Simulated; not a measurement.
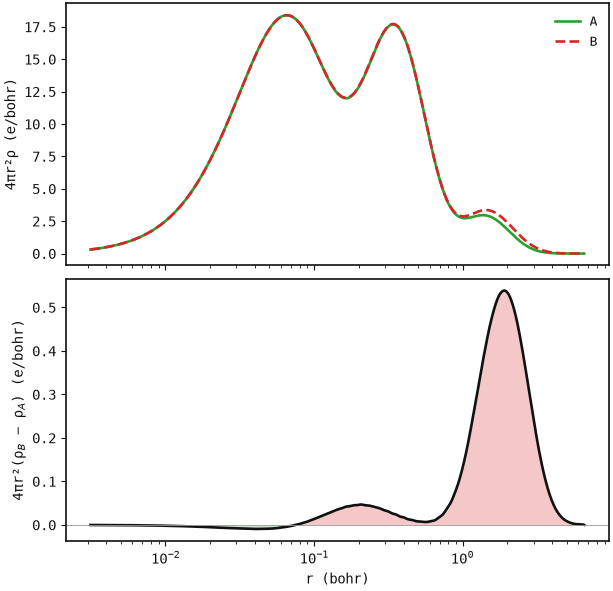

Two charge states of sulfur were computed: S²⁺ in [Ne] 3s2 3p2 (high spin); S⁺ in [Ne] 3s2 3p3 (high spin). Level of theory: scalar-relativistic Kohn-Sham, r2SCAN, spin-polarised, spherical densities, finite nucleus. Computed with the in-house radial solver.

The plot shows both radial densities and the radial density of run B less that of run A; on the logarithmic r axis, areas aren't charges.

**Assign A and B and describe the change of the density.**

A is S²⁺ in [Ne] 3s2 3p2 (high spin); B is S⁺ in [Ne] 3s2 3p3 (high spin). B holds 1.0 electrons more than A where the difference is positive (most at r = 1.9 bohr) and hardly less anywhere, a net change of +1. The energy of B less that of A is −23.8 eV.

Timing: of two timed runs behind this, the shorter took 0.16 s of wall time and the longer 0.17 s, on one thread (processor not recorded).
